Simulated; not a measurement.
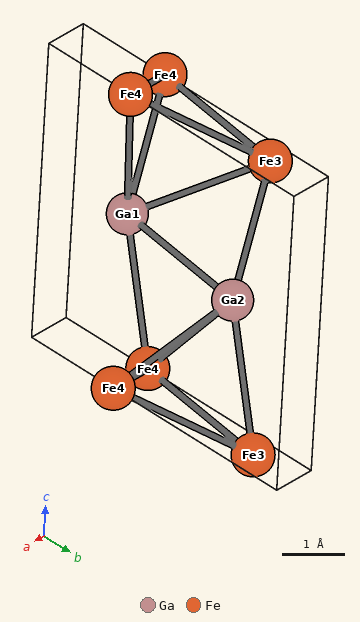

Figure 1. The structure as given in the input (ball-and-stick view of the reduced cell, seen slightly off an axis; atoms are numbered from 1 in the order of the input). An atom can appear more than once, as a periodic image. Near neighbours in the periodic cell (some may lie outside the picture): Ga has 6 Fe at 2.56 Å and 6 Ga at 2.75 Å; Fe has 6 Fe at 2.75 Å and 6 Ga at 2.56 Å.

Single-point calculation of GaFe

- system: GaFe (P-6m2, 4 atoms in the cell)
- method: DFT, LDA, PAW with the program's default frozen-core files, scalar-relativistic, spin-polarised

The structure derives from a Materials Project entry. It belongs to a series of runs on one base structure; here: moments start +-; exchange couplings and spin waves by the force theorem, PAW files. Figures and captions count atoms from 1; the log counts them from 0 in places.

### The program's output
```
settings of this run that can trade accuracy for cost: output.eigenvalues: false. Do not mix this run's numbers with those of runs without the same settings; the input reference describes each key
Engine: dft, aarch64-unknown-linux-gnu
Pseudopotentials: kind: paw
Pseudopotential: Ga, paw, valence charge 13, recommended cutoff 420 eV (normal), Ga.paw
Pseudopotential: Fe, paw, valence charge 16, recommended cutoff 420 eV (normal), Fe.paw
Functional definition: SPW92
  exchange = slater_x
  correlation = pw_c
Crystal: 4 atoms, lattice volume = 52.726 Å³
Basis set: ecut = 420 eV, 1031 PW (Γ)
Bands: 37, of which v1, the nominal top of the filled ones, is band 29 counted from 1 (28 counted from 0)
Symmetry: 4 space group operations
Space group: Imm2 (ITA 44), of the structure as read, at distance tolerance 3.7e-5 Å
Magnetic group: BNS 44.234 (UNI 332), of the structure as read, at distance tolerance 3.7e-5 Å
k-points: 216 of 1331 (time reversal used)
Non-local potential: Ga, projectors of the file, l = 0: 2, l = 1: 2, l = 2: 3, l = 3: 1
Non-local potential: Fe, projectors of the file, l = 0: 3, l = 1: 2, l = 2: 3, l = 3: 1
PAW form: soft (Blöchl's): semilocal exchange-correlation on the pseudo side does not see the compensation charge
PAW frozen core: Ga, regenerated for the run's functional, and the local potential with it (the file was generated under x = pbe(κ = 0.804, μ = 0.2195149727645171), c = pbe(β = 0.06672455060314922))
PAW frozen core: Fe, regenerated for the run's functional, and the local potential with it (the file was generated under x = pbe(κ = 0.804, μ = 0.2195149727645171), c = pbe(β = 0.06672455060314922))
PAW one-centre angular grid: Ga, 590 points (default); XC on 64 Gauss nodes
PAW one-centre angular grid: Fe, 590 points (default); XC on 64 Gauss nodes
Initial density: superposition of atomic densities (chi_scale 0.1, normalization cell)
Starting moments: Σ|m| = 3.4 μB on 2 of 4 sites
Starting magnetic order: antiferromagnet; a translation exchanges its spin sublattices: spin-degenerate at every k-point
Initial wavefunctions: pseudopotential atomic-orbital guess
Functional: x = slater, c = lda
SCF iter   1: F=—  HF=-16254.975980 eV  |F-HF|=—  |Δ(HF+E_count)|=         —  Δρ=3.68e-2 (↑3.68e-2 ↓3.68e-2)  dr2=4.64e0  dr2_m=1.11e-1  M=0.000 μB ∫|m|=2.955 μB  β_m=0.30  ethr=3.10e-3  ⟨swp⟩=5.1  Hψ=26411  notcnv=0  defer=56
preconditioner: auto → Kerker (q_TF=auto, 2.772 Å⁻¹)  [metal: Δε(μ)=0.001 eV  Ē_g=11.517 eV  σ=0.100 eV  W_gap=0.00  n_scr=20 (ndim 8)  ℏωp=33.1 eV  f_vac=0.000  D(μ)=4.31/eV (n_scr^D=46)]
spin=Collinear: Kerker preconditioning applied to the charge; magnetization (m = ρ↑ − ρ↓) channel mixes plain (no charge-response kernel on spin).
SCF iter   2: F=—  HF=-16254.377448 eV  |F-HF|=—  |Δ(HF+E_count)|=   5.99e-1  Δρ=2.61e-2 (↑2.61e-2 ↓2.61e-2)  dr2=1.21e0  dr2_m=4.46e-2  M=0.000 μB ∫|m|=3.049 μB  β_m=0.30  ethr=3.10e-3  ⟨swp⟩=2.9  Hψ=14955  notcnv=0  defer=196
SCF iter   3: F=—  HF=-16254.168077 eV  |F-HF|=—  |Δ(HF+E_count)|=   2.09e-1  Δρ=1.48e-2 (↑1.48e-2 ↓1.48e-2)  dr2=7.58e-1  dr2_m=1.63e-2  M=0.000 μB ∫|m|=3.098 μB  β_m=1.00  ethr=2.08e-3  ⟨swp⟩=2.0  Hψ=9443  notcnv=0  defer=192
SCF iter   4: F=—  HF=-16253.952337 eV  |F-HF|=—  |Δ(HF+E_count)|=   2.16e-1  Δρ=8.71e-3 (↑8.71e-3 ↓8.71e-3)  dr2=3.46e-2  dr2_m=2.06e-2  M=0.000 μB ∫|m|=3.268 μB  β_m=1.00  ethr=1.31e-3  ⟨swp⟩=2.5  Hψ=12699  notcnv=0  defer=191
SCF iter   5: F=—  HF=-16253.930336 eV  |F-HF|=—  |Δ(HF+E_count)|=   2.20e-2  Δρ=3.30e-3 (↑3.30e-3 ↓3.30e-3)  dr2=6.90e-3  dr2_m=2.98e-3  M=0.000 μB ∫|m|=3.334 μB  β_m=1.00  ethr=5.96e-5  ⟨swp⟩=2.2  Hψ=14312  notcnv=0  defer=142
SCF iter   6: F=—  HF=-16253.931722 eV  |F-HF|=—  |Δ(HF+E_count)|=   1.39e-3  Δρ=2.05e-3 (↑2.05e-3 ↓2.05e-3)  dr2=1.39e-3  dr2_m=1.21e-3  M=0.000 μB ∫|m|=3.374 μB  β_m=0.30  ethr=1.19e-5  ⟨swp⟩=2.5  Hψ=12403  notcnv=0  defer=142
Mixer restart at iter 6: flushing history
spin-set hold released at iteration 6 (site moments contracting): the magnetisation degrees of freedom join the quasi-Newton model from the next iteration; the mixer history was flushed
SCF iter   7: F=—  HF=-16253.937218 eV  |F-HF|=—  |Δ(HF+E_count)|=   5.50e-3  Δρ=2.40e-3 (↑2.40e-3 ↓2.40e-3)  dr2=8.88e-4  dr2_m=2.30e-3  M=0.000 μB ∫|m|=3.401 μB  β_m=0.50  ethr=2.40e-6  ⟨swp⟩=2.0  Hψ=13985  notcnv=0  defer=142
SCF iter   8: F=—  HF=-16253.944713 eV  |F-HF|=—  |Δ(HF+E_count)|=   7.49e-3  Δρ=2.75e-3 (↑2.75e-3 ↓2.75e-3)  dr2=1.11e-4  dr2_m=3.58e-3  M=0.000 μB ∫|m|=3.499 μB  β_m=0.82  ethr=1.53e-6  ⟨swp⟩=2.0  Hψ=14492  notcnv=0  defer=142
SCF iter   9: F=—  HF=-16253.947163 eV  |F-HF|=—  |Δ(HF+E_count)|=   2.45e-3  Δρ=1.97e-3 (↑1.97e-3 ↓1.97e-3)  dr2=5.13e-4  dr2_m=1.65e-3  M=0.000 μB ∫|m|=3.603 μB  β_m=0.91  ethr=1.91e-7  ⟨swp⟩=3.0  Hψ=17401  notcnv=0  defer=142
SCF iter  10: F=—  HF=-16253.947202 eV  |F-HF|=—  |Δ(HF+E_count)|=   3.87e-5  Δρ=8.15e-4 (↑8.15e-4 ↓8.15e-4)  dr2=1.03e-3  dr2_m=2.30e-5  M=0.000 μB ∫|m|=3.703 μB  β_m=0.86  ethr=1.91e-7  ⟨swp⟩=3.1  Hψ=18669  notcnv=0  defer=142
SCF iter  11: F=—  HF=-16253.947241 eV  |F-HF|=—  |Δ(HF+E_count)|=   3.94e-5  Δρ=8.31e-4 (↑8.31e-4 ↓8.31e-4)  dr2=1.12e-3  dr2_m=2.90e-6  M=0.000 μB ∫|m|=3.702 μB  β_m=0.63  ethr=1.91e-7  ⟨swp⟩=2.2  Hψ=14676  notcnv=0  defer=142
SCF iter  12: F=—  HF=-16253.947069 eV  |F-HF|=—  |Δ(HF+E_count)|=   1.72e-4  Δρ=2.34e-4 (↑2.34e-4 ↓2.34e-4)  dr2=7.47e-5  dr2_m=7.19e-7  M=0.000 μB ∫|m|=3.703 μB  β_m=0.72  ethr=1.91e-7  ⟨swp⟩=2.0  Hψ=13919  notcnv=0  defer=142
SCF iter  13: F=—  HF=-16253.947062 eV  |F-HF|=—  |Δ(HF+E_count)|=   7.70e-6  Δρ=7.30e-5 (↑7.30e-5 ↓7.30e-5)  dr2=7.95e-6  dr2_m=1.15e-7  M=0.000 μB ∫|m|=3.703 μB  β_m=0.86  ethr=1.29e-7  ⟨swp⟩=2.1  Hψ=9171  notcnv=0  defer=142
SCF iter  14: F=—  HF=-16253.947060 eV  |F-HF|=—  |Δ(HF+E_count)|=   1.37e-6  Δρ=1.73e-5 (↑1.73e-5 ↓1.73e-5)  dr2=4.44e-7  dr2_m=2.96e-9  M=0.000 μB ∫|m|=3.702 μB  β_m=0.90  ethr=1.37e-8  ⟨swp⟩=2.0  Hψ=9564  notcnv=0  defer=142
SCF iter  15: F=—  HF=-16253.947060 eV  |F-HF|=—  |Δ(HF+E_count)|=   9.29e-8  Δρ=8.37e-6 (↑8.37e-6 ↓8.37e-6)  dr2=1.49e-7  dr2_m=8.73e-10  M=0.000 μB ∫|m|=3.702 μB  β_m=0.95  ethr=7.65e-10  ⟨swp⟩=2.6  Hψ=14894  notcnv=0  defer=142
iter 16 met the thresholds in force, and the SCF goes on: an eigenvalue changes by 0.56 meV, over its tolerance of 0.50 meV (output.eigenvalues, Limitations)
SCF iter  16: F=-16253.947060 eV  HF=-16253.947060 eV  |F-HF|=2.02e-8  |Δ(HF+E_count)|=   1.36e-8  Δρ=3.26e-6 (↑3.26e-6 ↓3.26e-6)  dr2=1.77e-8  dr2_m=2.81e-10  M=0.000 μB ∫|m|=3.702 μB  β_m=0.77  ethr=1.72e-10  ⟨swp⟩=5.5  Hψ=18619  notcnv=0
SCF iter  17: F=-16253.947060 eV  HF=-16253.947060 eV  |F-HF|=1.53e-10  |Δ(HF+E_count)|=   3.31e-9  Δρ=5.06e-7 (↑5.06e-7 ↓5.06e-7)  dr2=2.66e-10  dr2_m=3.29e-11  M=0.000 μB ∫|m|=3.702 μB  ethr=3.05e-11  ⟨swp⟩=1.1  Hψ=18676  notcnv=0
SCF 1 converged in 17 iterations: F = -16253.947060 eV  dr2 = 2.66e-10
  greatest PAW one-centre occupation: 1.003 electrons in one spin orbital (limit 2), on the Fe atom at site 3 (counted from 0), in its partial waves of l = 1
```

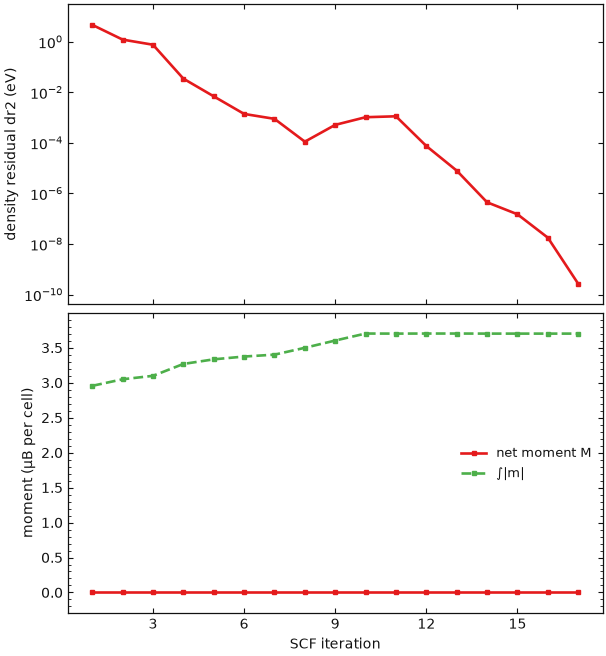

Figure 2. Convergence of the self-consistent field: density residual dr2 and magnetic moment against the SCF iteration. The residual falls unevenly and jumps up by a factor of two or more 2 times on the way down. The net moment stays at 0.0 μB per cell.

```
NSCF: frozen V_eff on 216 k-points
Exchange couplings: 0 of 4 parts done
Exchange couplings: 1 of 4 parts done
Exchange couplings: 2 of 4 parts done
Exchange couplings: 3 of 4 parts done
Exchange couplings: 0 of 16 parts done
Exchange couplings: 1 of 16 parts done
Exchange couplings: 2 of 16 parts done
Exchange couplings: 3 of 16 parts done
Exchange couplings: 4 of 16 parts done
Exchange couplings: 5 of 16 parts done
Exchange couplings: 6 of 16 parts done
Exchange couplings: 7 of 16 parts done
Exchange couplings: 8 of 16 parts done
Exchange couplings: 9 of 16 parts done
Exchange couplings: 10 of 16 parts done
Exchange couplings: 11 of 16 parts done
Exchange couplings: 12 of 16 parts done
Exchange couplings: 13 of 16 parts done
Exchange couplings: 14 of 16 parts done
Exchange couplings: 15 of 16 parts done
SCF converged after 17 iterations
an eigenvalue changed by more than its tolerance at an iteration that met the thresholds in force, so the SCF went on 1 time: the last check found none over its tolerance
Magnetization: 0.0000 μB (29.0000 up, 29.0000 down)
Absolute magnetization: 3.7047 μB (∫|ρ↑−ρ↓|, with the PAW one-centre terms)
Spin contamination: 1.3211 ħ² per cell (⟨S²⟩ above its minimum at these occupations)
Per-site moments (μB) at R_I (Å): [(-9.110344546948369e-17, 1.058061133949048), (3.9251854867927054e-17, 1.058061133949048), (1.7424403820608525, 1.058061133949048), (-1.7424403820608523, 1.058061133949048)]
Free energy (F): -16253.947060 eV
Harris-Foulkes:  -16253.947060 eV  (|F-HF|=1.53e-10)
Internal energy: -16253.812498 eV  (E = F + TS)
E sigma→0 (E₀):  -16253.879779 eV
Entropy (-TS):   -0.134562 eV (-33.641 meV/atom)
Fermi energy:    14.848383 eV
--- Per-component energies (eV) ---
  E_band       = -469.865742
  E_kinetic    = 936.398384
  E_local      = -7651.565870  (includes V_loc(G=0)·N_el)
  E_nonlocal   = 1298.012905
  E_hartree    = 3395.483871
  E_xc         = -373.229718
  E_vxc        = -422.017242  (∫ρ·V_xc dr)
  E_paw        = -6434.898447  (= ΣΔE_a)
  E_vpaw       = -1421.662007  (= ΣTr[D̂ρ^β])
  E_aug_tail   = 0.001227  (compensation charges beyond the density's cutoff)
  E_ewald      = -7428.274880
  E_core_change = 4.260031  (= ΣΔE_core)
  E_smearing   = -0.134562  (= −TS)
  E_closure    = -0.000000  (closes the sum)
  Σ components = -16253.947060   (vs F -16253.947060, Δ=0.00e0)
--- Band table (eV; the first three rows and the last of 432) ---
  k-point 0 ↑: bands = ["-72.0396", "-70.1434", "-38.5928", "-38.4817", "-38.3431", "-36.6835", "-36.6255", "-36.5801", "-0.2288", "-0.0603", "-0.0249", "-0.0075", "-0.0062", "0.2244", "0.2793", "0.2842", "0.2993", "0.3658", "3.4417", "9.8126", "11.3982", "11.5505", "11.7434", "12.8928", "13.3269", "13.4601", "13.7535", "14.0519", "14.5709", "14.5848", "15.2606", "15.7033", "16.7048", "18.3812", "19.2552", "24.3327", "27.1392"]
  k-point 1 ↑: bands = ["-72.0396", "-70.1434", "-38.5928", "-38.4817", "-38.3431", "-36.6835", "-36.6254", "-36.5801", "-0.2297", "-0.0586", "-0.0225", "-0.0078", "-0.0064", "0.2236", "0.2792", "0.2841", "0.2973", "0.3659", "3.5129", "9.8408", "10.9744", "11.3111", "11.9035", "12.9000", "13.3300", "13.4720", "13.7122", "14.0355", "14.4779", "14.7947", "15.2666", "15.7041", "16.9819", "18.8591", "19.3093", "24.0897", "27.1590"]
  k-point 2 ↑: bands = ["-72.0396", "-70.1434", "-38.5928", "-38.4818", "-38.3432", "-36.6835", "-36.6255", "-36.5802", "-0.2320", "-0.0542", "-0.0163", "-0.0085", "-0.0066", "0.2215", "0.2789", "0.2838", "0.2920", "0.3659", "3.7202", "9.9139", "10.4399", "10.4837", "12.0832", "12.9770", "13.3386", "13.3854", "13.5035", "13.9640", "14.7419", "15.0593", "15.2844", "15.7063", "17.6587", "19.4898", "20.0956", "23.5588", "27.1078"]
  k-point 215 ↓: bands = ["-72.0313", "-70.1347", "-38.6824", "-38.4718", "-38.3341", "-36.7219", "-36.6760", "-36.5704", "-0.2334", "-0.2174", "-0.0239", "0.0099", "0.2195", "0.2241", "0.2661", "0.2949", "0.3576", "0.3587", "8.8342", "9.6821", "11.0064", "11.5204", "11.6235", "12.0814", "12.5204", "13.8356", "13.9540", "14.3302", "14.6167", "15.1637", "15.7331", "16.5757", "16.6578", "19.3622", "19.9743", "20.7930", "22.3972"]
settings of this run that can trade accuracy for cost: output.eigenvalues: false. Do not mix this run's numbers with those of runs without the same settings; the input reference describes each key
```

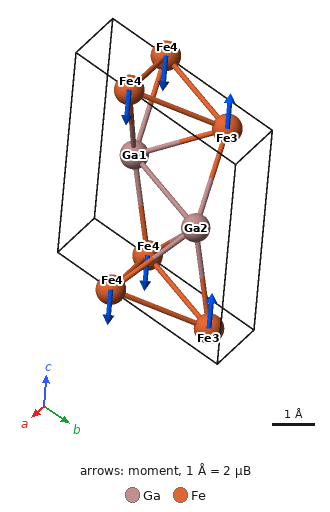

Figure 3. Magnetic moments of the sites as blue arrows (ball-and-stick view of the reduced cell, seen slightly off an axis; atoms are numbered from 1 in the order of the input); small moments hardly show. The run is collinear, so the axis drawn is arbitrary. Site moments: Fe3 (1.74 μB); Fe4 (−1.74 μB). They are counted near the atoms and needn't add up to the moment of the cell.

The run was set up as follows.

### Input
```yaml
crystal:
  lattice:
    - [2.7481305258, 0.0, 0.0]
    - [0.0, 4.7599016965, 0.0]
    - [1.3740652629, 2.3799508482, 4.030782]
  atoms:
    - { symbol: Ga, position: [0.75, 0.75, 0.5] }
    - { symbol: Ga, position: [0.25, 0.25, 0.5] }
    - { symbol: Fe, position: [0.5, 0.1666666667, 0.0], spin: 1.7 }
    - { symbol: Fe, position: [0.0, 0.6666666667, 0.0], spin: -1.7 }
magnetization:
  spin_polarized: true
kpoints:
  mp_grid: { grid: [11, 11, 11] }
scf:
  occupations: { method: fermi_dirac, width: 0.1 }
  lower_state_search: "off"
hamiltonian:
  xc: lda
  pseudopotentials: { kind: paw }
output:
  eigenvalues: false
  eigenstates:
    nscf_kmesh: { grid: [11, 11, 11] }
    top_band: c43
    exchange_couplings: { magnetic: [{ species: Fe }] }
```

Run as:
```bash
dft run input.yaml --threads 2 --pin off --max-ram 6144MiB --backend cpu --events-out ev --progress --plain --runs-dir out
```

### Results in brief

```tsv
quantity	value
outcome	converged
space group (tolerance 0.01 Å)	P-6m2 (187)
electrons treated	58
free energy	−16253.9471 eV
Fermi energy	14.848 eV
net moment of the cell	0.00 μB
integrated absolute moment	3.70 μB
hardware	2 threads of Arm Neoverse V2, 24 GiB of memory available, shared host
wall time	55 min (CPU time 1.8 h)
peak memory	2.2 GiB
```
